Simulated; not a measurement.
**A series of single points on Cu**

System: Cu (1 atom in the cell).
Method: Kohn-Sham DFT of a periodic cell, PBE, built-in PAW earlier set, no spin polarisation.

The 6 runs differ only in the geometry, by an even scaling of the cell at fixed fractional positions. The structure derives from an entry of the Crystallography Open Database.

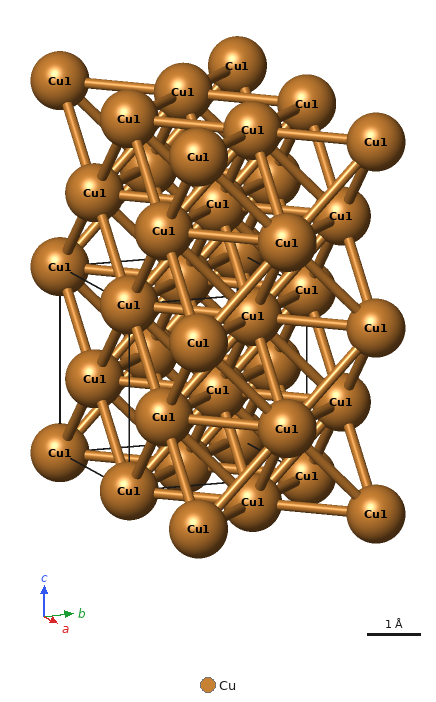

Figure 1. The structure of run 4 (ball-and-stick view of the cell 4 times as large as that of the calculation, set on its symmetry axes, repeated 2 × 1 × 2, seen slightly off an axis; atoms are numbered from 1 in the order of the input). An atom can appear more than once, as a periodic image.

**Input of run 4**
```yaml
crystal:
  lattice:
    - [0.0, 1.8194705475, 1.8194705475]
    - [1.8194705475, 0.0, 1.8194705475]
    - [1.8194705475, 1.8194705475, 0.0]
  atoms:
    - { symbol: Cu, position: [0.0, 0.0, 0.0] }
hamiltonian:
  xc: pbe
  pseudopotentials: { kind: paw, level: accurate }
kpoints:
  mp_grid: { grid: [13, 13, 13] }
scf:
  occupations: { method: fermi_dirac, width: 0.05 }
output:
  forces: true
  stress: true
  eigenvalues: true
```

Command:
```bash
dft run input.yaml --threads 2 --pin off --max-ram 5632MiB --backend cpu --events-out ev --progress --plain --runs-dir out
```

Run 5 differs from it as follows:
```diff
-    - [0.0, 1.8194705475, 1.8194705475]
-    - [1.8194705475, 0.0, 1.8194705475]
-    - [1.8194705475, 1.8194705475, 0.0]
+    - [0.0, 1.8312856224, 1.8312856224]
+    - [1.8312856224, 0.0, 1.8312856224]
+    - [1.8312856224, 1.8312856224, 0.0]
```

**Results, with one run withheld**

```csv
run,volume per atom (Å³),"free energy per atom, from the lowest run given (meV)",pressure (GPa)
1,11.102,30.08,12.47
2,11.338,14.74,8.42
3,11.810,0.30,1.64
4,12.047,0.00,−1.18
5,12.283,?,?
6,12.519,10.76,−5.92
```

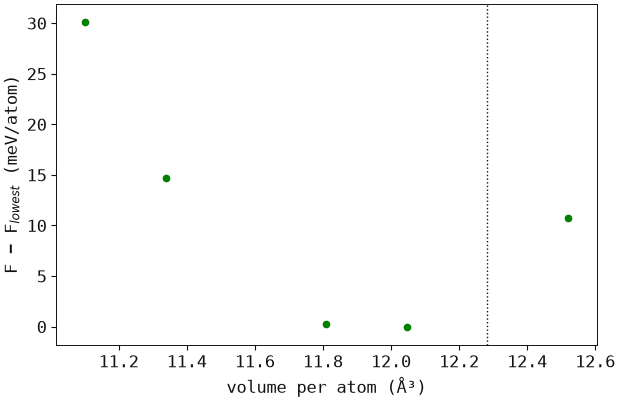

Figure 2. Free energy per atom of the runs given; the dotted line marks run 5.

Estimate the energy of run 5 from the others.

A cubic polynomial in V^(−2/3) (the Birch–Murnaghan form), fitted to the 5 runs given, misses them by under 0.01 meV per atom. With x = V^(−2/3) − 0.19353 Å⁻², it reads F = 1.1256 + 1408.9 x + 3.3061e+05 x² + 8.9166e+05 x³ (meV per atom). At run 5 it gives 3.64 meV per atom, and the run itself gives 3.63. The slope of the fit gives a pressure −dF/dV of −3.70 GPa there, and the run prints −3.70 GPa. The fit has its minimum at 11.944 Å³ per atom, where V d²F/dV² gives 142 GPa: the bulk modulus at this level, since symmetry fixes the shape and the positions.

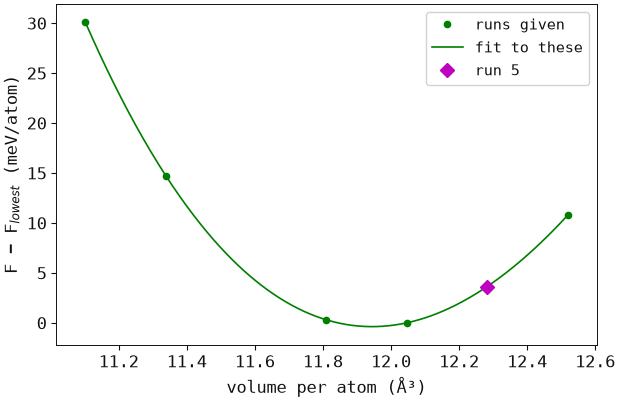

Figure 3. The fit and the withheld run.

**Output, shortened to warnings, some set-up lines, iterations and results (run 5)**
```
Basis set: ecut = 1050 eV, 941 PW (Γ), exchange–correlation on 60×60×60 points (8 copies of the dense FFT grid, shifted against one another)
Symmetry: 48 space group operations
k-points: 84 of 2197
Initial density: superposition of atomic densities (chi_scale 0.1, normalization cell)
[...]
SCF iter   1: F=—  HF=-6625.994905 eV  |F-HF|=—  |Δ(HF+E_count)|=         —  Δρ=2.19e-1  dr2=4.24e0  ethr=3.10e-3  ⟨swp⟩=5.0  Hψ=6686  notcnv=0
SCF iter   2: F=—  HF=-6625.225134 eV  |F-HF|=—  |Δ(HF+E_count)|=   7.70e-1  Δρ=6.43e-2  dr2=4.38e-1  ethr=3.10e-3  ⟨swp⟩=3.8  Hψ=3105  notcnv=0  defer=18
SCF iter   3: F=—  HF=-6625.136002 eV  |F-HF|=—  |Δ(HF+E_count)|=   8.91e-2  Δρ=1.41e-2  dr2=2.14e-2  ethr=2.30e-3  ⟨swp⟩=2.0  Hψ=1855  notcnv=0  defer=18
SCF iter   4: F=—  HF=-6625.131968 eV  |F-HF|=—  |Δ(HF+E_count)|=   4.03e-3  Δρ=7.26e-4  dr2=2.23e-5  ethr=1.12e-4  ⟨swp⟩=2.3  Hψ=1782  notcnv=0  defer=20
SCF iter   5: F=—  HF=-6625.131976 eV  |F-HF|=—  |Δ(HF+E_count)|=   7.73e-6  Δρ=9.91e-5  dr2=9.55e-7  ethr=1.17e-7  ⟨swp⟩=2.1  Hψ=1604  notcnv=0  defer=20
SCF iter   6: F=-6625.131976 eV  HF=-6625.131976 eV  |F-HF|=4.65e-9  |Δ(HF+E_count)|=   2.08e-7  Δρ=7.70e-6  dr2=5.92e-9  ethr=5.26e-10  ⟨swp⟩=6.2  Hψ=5505  notcnv=0
SCF 1 converged in 6 iterations: F = -6625.131976 eV  dr2 = 5.92e-9
SCF converged after 6 iterations
Free energy (F): -6625.131976 eV
Harris-Foulkes:  -6625.131976 eV  (|F-HF|=4.65e-9)
Internal energy: -6625.129241 eV  (E = F + TS)
E sigma→0 (E₀):  -6625.130608 eV
Entropy (-TS):   -0.002735 eV (-2.735 meV/atom)
Fermi energy:    16.461962 eV
--- Per-component energies (eV) ---
  E_band       = -366.421093
  E_kinetic    = 559.812152
  E_local      = -4482.976892  (includes V_loc(G=0)·N_el)
  E_nonlocal   = 483.855017
  E_hartree    = 1640.705447
  E_xc         = -132.445539
  E_vxc        = -172.425930  (∫ρ·V_xc dr)
  E_paw        = -1440.441808  (= ΣΔE_a)
  E_vpaw       = -36.090639  (= ΣTr[D̂ρ^β])
  E_aug_tail   = 0.000145  (compensation charges beyond the density's cutoff)
  E_ewald      = -3253.637763
  E_smearing   = -0.002735  (= −TS)
  E_closure    = 0.000000  (closes the sum)
  Σ components = -6625.131976   (vs F -6625.131976, Δ=0.00e0)
--- Forces (eV/Å), atoms counted from 1 ---
  atom   1  Cu     0.00000000     0.00000000    -0.00000000
  max |Σ_I F_I| component: 1.85e-32 eV/Å
--- Stress (GPa, compression-positive) ---
       -3.695374       0.000000       0.000000
       -0.000000      -3.695374      -0.000000
        0.000000      -0.000000      -3.695374
  P = ⅓ Tr σ = -3.6954 GPa (-36.954 kbar)
```

Time and hardware: 6 timed runs behind this (PBE single point) took 1.4 to 1.5 s of wall time each (median 1.5 s), on 2 threads of Arm Neoverse V2. The hosts were shared, and the program was a development build.
